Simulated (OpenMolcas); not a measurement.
**Multiconfigurational calculation for Ti²⁺**

- system: Ti²⁺, among 6 point charges of −1 e at 1.7 Å, tetragonal octahedron (D4h), axial distortion 0.99, whose field is part of the energies.
- method: state-averaged CASSCF, active space 2 electrons in the shell 3d, basis ANO-RCC-VDZP, DKH2 scalar Hamiltonian, spin-orbit coupling by RASSI with atomic mean-field integrals (OpenMolcas)

## The input
```
&GATEWAY
Coord
1

Ti 0.0 0.0 0.0
Basis=ANO-RCC-VDZP
Group=XYZ
NoMove
AngMom=0.0 0.0 0.0
AMFI
XField
3 Angstrom 0
1.700000 0.000000 0.000000 -1.000000
0.000000 1.700000 0.000000 -1.000000
0.000000 0.000000 1.683000 -1.000000
&SEWARD
&RASSCF
FileOrb=start.orb
Symmetry=1
Spin=3
nActEl=2 0 0
Inactive=3 6
Ras2=5 0
CIRoot=10 10 1
SDav=10
CIMx=300
Iter=120 100
PrWF=0.3
OrbListing=Nothing
MaxOrb=0
SupSym
1
10 4 5 6 7 8 11 12 13 14 15
0
>>> COPY $Project.JobIph JOB001
&RASSCF
FileOrb=start.orb
Symmetry=1
Spin=1
nActEl=2 0 0
Inactive=3 6
Ras2=5 0
CIRoot=15 15 1
SDav=15
CIMx=300
Iter=120 100
PrWF=0.3
OrbListing=Nothing
MaxOrb=0
SupSym
1
10 4 5 6 7 8 11 12 13 14 15
0
>>> COPY $Project.JobIph JOB002
&RASSI
NrOfJobIphs=2 10 15
1 2 3 4 5 6 7 8 9 10
1 2 3 4 5 6 7 8 9 10 11 12 13 14 15
IphNames
JOB001
JOB002
EJob
SpinOrbit
DIPRint=1.0
SOCoupling=1000.0
Subsets=2
Property=9
'ANGMOM' 1 'ANGMOM' 2 'ANGMOM' 3 'MLTPL  1' 1 'MLTPL  1' 2 'MLTPL  1' 3
'AMFI' 1 'AMFI' 2 'AMFI' 3
SOProperty=3
'ANGMOM' 1 'ANGMOM' 2 'ANGMOM' 3
```

The file start.orb holds starting orbitals from an earlier step. A driver script formed the levels outside the program, from RASSI's spin-orbit matrix and the active-space energies, averaged over the components of each term or state.

Command:
```bash
OMP_NUM_THREADS=1 MOLCAS_MEM=1689 MOLCAS_PROJECT=a pymolcas a.inp > a.log  # once for each step of the input, in one work folder
```

## The program's output (extracts)
```
--- SEWARD ---
Basis set label: TI.ANO-RCC...5S4P2D1F.

      Electronic valence basis set:
      ------------------
      Associated Effective Charge  22.000000 au
      Associated Actual Charge     22.000000 au
      Nuclear Model: Point charge

      Shell  nPrim  nBasis  Cartesian Spherical Contaminant
         s      21       5        X
         p      15       4        X
         d      10       2                 X
         f       6       1                 X
                  Relativistic Douglas-Kroll-Hess integrals:
                    - DKH order of Hamiltonian: 2
                    - DKH order of Properties : 0
                  Atomic mean-field integrals
--- RASSCF ---
Wave function specifications:
      -----------------------------

      Number of closed shell electrons          18
      Number of electrons in active shells       2
      Max number of holes in RAS1 space          0
      Max nr of electrons in RAS3 space          0
      Number of inactive orbitals                9
      Number of active orbitals                  5
      Number of secondary orbitals              20
      Spin quantum number                      1.0
      State symmetry                             1
Orbital specifications:
      -----------------------

      Symmetry species                           1   2
                                                ag  au
      Frozen orbitals                            0   0
      Inactive orbitals                          3   6
      Active orbitals                            5   0
      RAS1 orbitals                              0   0
      RAS2 orbitals                              5   0
      RAS3 orbitals                              0   0
      Secondary orbitals                         7  13
      Deleted orbitals                           0   0
      Number of basis functions                 15  19
      Number of CSFs                            10
      Number of root(s) required                10
      Iter CI   SX   CI       RASSCF       Energy    max ROT     max BLB   max BLB  Level Ln srch  Step   QN
          iter iter root      energy       change     param      element    value   shift minimum  type update
 Nr of preliminary CI iterations:   1
        1   1    6    0  -855.80566470    0.00E+00  -1.20E-01*   6  12 2 -5.66E-02*  0.06   0.00    SX    NO
        2   1    6    0  -855.81426524   -8.60E-03*  3.63E-02    5  11 2  3.00E-02*  0.08   0.00    SX    NO
        3   1    6    0  -855.81489448   -6.29E-04* -1.76E-02    6  12 2 -1.77E-02*  0.05   0.00    SX    NO
        4   1    6    0  -855.81508734   -1.93E-04*  1.11E-02    5  11 2  1.06E-02*  0.07   0.00    SX    NO
        5   1    5    0  -855.81515971   -7.24E-05* -4.06E-03    6  12 2 -6.45E-03*  0.06   0.62    QN   YES
        6   1    4    0  -855.81520101   -4.13E-05* -5.05E-05    6  12 2 -1.03E-04*  0.06   1.01    QN   YES
        7   1    3    0  -855.81520102   -9.01E-09   2.14E-06    6   9 2  3.69E-06   0.06   1.01    QN   YES
      Convergence after  7 iterations
        8   1    3    0  -855.81520102   -1.96E-11   2.14E-06    6   9 2  7.24E-07   0.06   1.01    QN   YES
      Natural orbitals and occupation numbers for root  1
      sym 1:   0.952454   0.952454   0.047546   0.047546   0.000000
      Natural orbitals and occupation numbers for root  2
      sym 1:   0.952454   0.047546   0.952454   0.000000   0.047546
      Natural orbitals and occupation numbers for root  3
      sym 1:   0.051237   0.948763   0.051237   0.948763  -0.000000
::    RASSCF root number  1 Total energy:   -855.87159689
::    RASSCF root number  2 Total energy:   -855.87159689
::    RASSCF root number  3 Total energy:   -855.87077928
::    RASSCF root number  4 Total energy:   -855.82156181
::    RASSCF root number  5 Total energy:   -855.82156181
::    RASSCF root number  6 Total energy:   -855.82073378
::    RASSCF root number  7 Total energy:   -855.77323943
::    RASSCF root number  8 Total energy:   -855.77052611
::    RASSCF root number  9 Total energy:   -855.77052611
::    RASSCF root number 10 Total energy:   -855.75988805
--- RASSCF ---
Wave function specifications:
      -----------------------------

      Number of closed shell electrons          18
      Number of electrons in active shells       2
      Max number of holes in RAS1 space          0
      Max nr of electrons in RAS3 space          0
      Number of inactive orbitals                9
      Number of active orbitals                  5
      Number of secondary orbitals              20
      Spin quantum number                      0.0
      State symmetry                             1
Orbital specifications:
      -----------------------

      Symmetry species                           1   2
                                                ag  au
      Frozen orbitals                            0   0
      Inactive orbitals                          3   6
      Active orbitals                            5   0
      RAS1 orbitals                              0   0
      RAS2 orbitals                              5   0
      RAS3 orbitals                              0   0
      Secondary orbitals                         7  13
      Deleted orbitals                           0   0
      Number of basis functions                 15  19
      Number of CSFs                            15
      Number of root(s) required                15
      Iter CI   SX   CI       RASSCF       Energy    max ROT     max BLB   max BLB  Level Ln srch  Step   QN
          iter iter root      energy       change     param      element    value   shift minimum  type update
 Nr of preliminary CI iterations:   1
        1   1    4    0  -855.76113723    0.00E+00   2.65E-02    7  15 1  6.69E-03*  0.05   0.00    SX    NO
        2   1    6    0  -855.76186251   -7.25E-04* -9.90E-03    5  11 2 -1.61E-02*  0.03   0.00    SX    NO
        3   1    6    0  -855.76197475   -1.12E-04*  7.97E-03    6  12 2  7.97E-03*  0.04   0.00    SX    NO
        4   1    5    0  -855.76201935   -4.46E-05* -5.13E-03    6  12 2 -5.87E-03*  0.03   0.00    SX    NO
        5   1    5    0  -855.76203900   -1.96E-05*  2.04E-03    6  12 2  3.87E-03*  0.04   0.60    LS   YES
        6   1    4    0  -855.76205549   -1.65E-05* -5.36E-05    3   9 1  4.21E-05   0.04   1.01    QN   YES
        7   1    4    0  -855.76205550   -1.06E-08* -9.23E-06    5   8 2  1.31E-05   0.04   1.19    QN   YES
        8   1    2    0  -855.76205550   -3.95E-10   1.33E-07    4   7 2  5.53E-07   0.04   1.01    QN   YES
      Convergence after  8 iterations
        9   1    2    0  -855.76205550   -6.82E-13   1.33E-07    6  12 2  7.31E-08   0.04   1.01    QN   YES
      Natural orbitals and occupation numbers for root  1
      sym 1:   0.962518   0.962518  -0.000000   0.037482   0.037482
      Natural orbitals and occupation numbers for root  2
      sym 1:   0.962518   0.037482   0.037482   0.000000   0.962518
      Natural orbitals and occupation numbers for root  3
      sym 1:   1.350009   0.315017   0.010564   0.009394   0.315016
::    RASSCF root number  1 Total energy:   -855.82329821
::    RASSCF root number  2 Total energy:   -855.82329821
::    RASSCF root number  3 Total energy:   -855.82243051
::    RASSCF root number  4 Total energy:   -855.82229163
::    RASSCF root number  5 Total energy:   -855.82107695
::    RASSCF root number  6 Total energy:   -855.77213770
::    RASSCF root number  7 Total energy:   -855.76235757
::    RASSCF root number  8 Total energy:   -855.76235757
::    RASSCF root number  9 Total energy:   -855.76143650
::    RASSCF root number 10 Total energy:   -855.75180376
::    RASSCF root number 11 Total energy:   -855.74882108
::    RASSCF root number 12 Total energy:   -855.74882108
::    RASSCF root number 13 Total energy:   -855.69653554
::    RASSCF root number 14 Total energy:   -855.69646098
::    RASSCF root number 15 Total energy:   -855.61770525
--- RASSI ---
SPIN-FREE ENERGIES:
  (Shifted by EMIN (a.u.) =       -855.8715968853)

 SF State       Relative EMIN(au)   Rel lowest level(eV)    D:o, cm**(-1)      L_eff

     1             0.0000000000        0.0000000000              0.0000         2.9
     2             0.0000000000        0.0000000000              0.0000         2.9
     3             0.0008176018        0.0222480791            179.4429         2.9
    11             0.0482986798        1.3142740320          10600.3350         2.9
    12             0.0482986798        1.3142740320          10600.3350         2.9
    13             0.0491663737        1.3378851846          10790.7717         3.1
    14             0.0493052552        1.3416643445          10821.2527         2.9
     4             0.0500350711        1.3615236461          10981.4288         3.0
     5             0.0500350711        1.3615236461          10981.4288         3.0
    15             0.0505199341        1.3747174395          11087.8439         3.1
     6             0.0508631027        1.3840555323          11163.1607         3.0
     7             0.0983574557        2.6764427166          21586.9663         1.2
    16             0.0994591838        2.7064222650          21828.7677         3.3
     9             0.1010707719        2.7502758115          22182.4704         1.2
     8             0.1010707719        2.7502758115          22182.4704         1.2
    17             0.1092393191        2.9725533056          23975.2593         3.4
    18             0.1092393191        2.9725533056          23975.2593         3.4
    19             0.1101603856        2.9976168017          24177.4100         3.4
    10             0.1117088304        3.0397521311          24517.2544         3.0
    20             0.1197931234        3.2597369495          26291.5516         4.0
    21             0.1227758081        3.3408999357          26946.1752         4.0
    22             0.1227758081        3.3408999357          26946.1752         4.0
    23             0.1750613458        4.7636618983          38421.5243         3.2
    24             0.1751359005        4.7656906343          38437.8872         3.2
    25             0.2538916379        6.9087434242          55722.7736         1.8
     Dipole printing threshold changed to   1.00000000E+00
Eigenvalues of complex Hamiltonian:
   -----------------------------------
  (Shifted by EMIN (a.u.) =       -855.8715968853)

 SO State       Relative EMIN(au)   Rel lowest level(eV)    D:o, cm**(-1)     J-value

     1            -0.0003546493        0.0000000000              0.0000         2.1
     2            -0.0003451759        0.0002577846              2.0792         2.1
     3            -0.0001257349        0.0062290796             50.2409         2.1
     4            -0.0001257349        0.0062290796             50.2409         2.1
     5             0.0000337496        0.0105688732             85.2437         1.8
     6             0.0003288433        0.0185987828            150.0093         2.1
     7             0.0009270627        0.0348771622            281.3033         3.2
     8             0.0009270627        0.0348771622            281.3033         3.2
     9             0.0010954379        0.0394588835            318.2574         3.4
    10             0.0480953631        1.3183920015          10633.5486         2.3
    11             0.0480953631        1.3183920014          10633.5486         2.3
    12             0.0488987143        1.3402523017          10809.8638         2.3
    13             0.0491589947        1.3473348909          10866.9888         2.4
    14             0.0498900042        1.3672266740          11027.4268         2.4
    15             0.0501533156        1.3743917426          11085.2170         2.7
    16             0.0501533156        1.3743917426          11085.2170         2.7
    17             0.0501552438        1.3744442112          11085.6402         2.5
    18             0.0501651520        1.3747138263          11087.8148         2.5
    19             0.0503177921        1.3788673764          11121.3154         2.4
    20             0.0505093690        1.3840804484          11163.3617         2.5
    21             0.0509076484        1.3949181821          11250.7739         2.8
    22             0.0509446366        1.3959246825          11258.8919         2.5
    23             0.0509446366        1.3959246825          11258.8919         2.5
    24             0.0982328842        2.6827034534          21637.4626         1.6
    25             0.0983392150        2.6855968617          21660.7995         1.4
    26             0.0983392150        2.6855968617          21660.7995         1.4
    27             0.0994529896        2.7159042139          21905.2448         2.6
    28             0.1008535517        2.7540154485          22212.6326         1.1
    29             0.1009863351        2.7576286698          22241.7752         1.4
    30             0.1010834372        2.7602709539          22263.0867         1.5
    31             0.1010834372        2.7602709539          22263.0867         1.5
    32             0.1012821554        2.7656783503          22306.7003         1.1
    33             0.1012946726        2.7660189612          22309.4475         1.1
    34             0.1091526581        2.9798456385          24034.0759         2.5
    35             0.1091526581        2.9798456385          24034.0759         2.5
    36             0.1100227073        3.0035208837          24225.0297         2.8
    37             0.1118180407        3.0523743938          24619.0598         2.5
    38             0.1118180407        3.0523743938          24619.0598         2.5
    39             0.1118695987        3.0537773604          24630.3755         2.7
    40             0.1197958499        3.2694616423          26369.9865         1.6
    41             0.1227786465        3.3506276736          27024.6347         3.8
Weights of the five most important spin-orbit-free states for each spin-orbit state.

 SO State  Total energy (au)           Spin-free states, spin, and weights
 -------------------------------------------------------------------------------------------------------
    1        -0.000355       1 1.0  0.4998    2 1.0  0.4998    6 1.0  0.0002   15 0.0  0.0001    4 1.0  0.0000
    2        -0.000345       2 1.0  0.4999    1 1.0  0.4999   14 0.0  0.0001    4 1.0  0.0000    5 1.0  0.0000
    3        -0.000126       2 1.0  0.8816    3 1.0  0.1118    1 1.0  0.0065    6 1.0  0.0001   11 0.0  0.0000
    4        -0.000126       1 1.0  0.8816    3 1.0  0.1118    2 1.0  0.0065    6 1.0  0.0001   12 0.0  0.0000
    5         0.000034       2 1.0  0.3622    1 1.0  0.3622    3 1.0  0.2753    5 1.0  0.0001    4 1.0  0.0001
    6         0.000329       1 1.0  0.4999    2 1.0  0.4999    5 1.0  0.0000    4 1.0  0.0000   20 0.0  0.0000
    7         0.000927       3 1.0  0.8881    2 1.0  0.0563    1 1.0  0.0555    5 1.0  0.0000    4 1.0  0.0000
    8         0.000927       3 1.0  0.8881    1 1.0  0.0563    2 1.0  0.0555    4 1.0  0.0000    5 1.0  0.0000
    9         0.001095       3 1.0  0.7244    2 1.0  0.1377    1 1.0  0.1377   16 0.0  0.0000    5 1.0  0.0000
   10         0.048095      12 0.0  0.9118    4 1.0  0.0437    6 1.0  0.0288    5 1.0  0.0148   11 0.0  0.0007
   11         0.048095      11 0.0  0.9118    5 1.0  0.0437    6 1.0  0.0288    4 1.0  0.0148   12 0.0  0.0007
   12         0.048899      14 0.0  0.7154    5 1.0  0.1422    4 1.0  0.1422    1 1.0  0.0001    2 1.0  0.0001
```

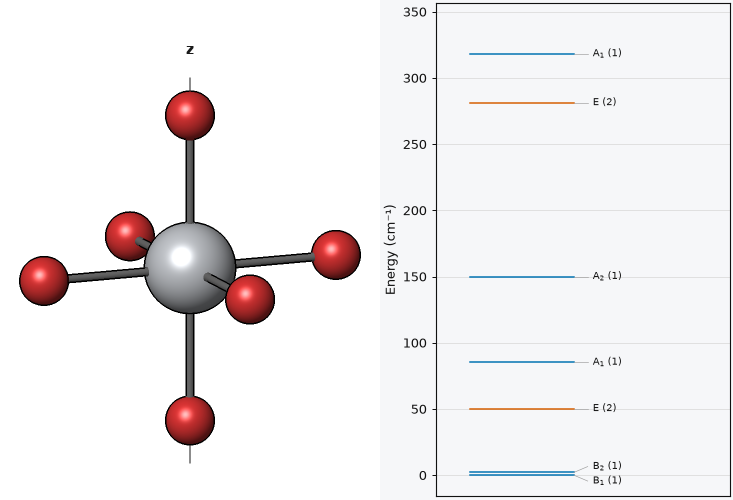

Figure 1. Ti²⁺ (3d²) among 6 point charges of −1 e at 1.7 Å, arranged as: tetragonal octahedron (D4h), axial distortion 0.99, with its levels. Labels give the representation in O, Td, D4 or D3 as the site allows (double group for half-integer spin) where it could be assigned and, in brackets, the degeneracy; spin-free states, where drawn, share the zero of the spin-orbit levels. The ground level is B₁, non-degenerate, 100 % from states of spin multiplicity 3. The next level lies at 2.1 cm⁻¹ (B₂).

## Results in brief

```
                                 quantity                                                                 value
                                  outcome                                                             converged
      energy of the lowest spin-free term                                                    −855.87160 hartree
    energy of the lowest spin-orbit level                                                    −855.87195 hartree
largest spread among components of a term                                                              0.0 cm⁻¹
                                 hardware  1 thread of Arm Neoverse V2, 24 GiB of memory available, shared host
                                wall time                                                                 4.5 s
```

## Remarks

Without dynamic correlation the splittings between terms come out too large, often by 20 to 50 %. To bear in mind: point charges lack covalency, field too small at true ligand charges.
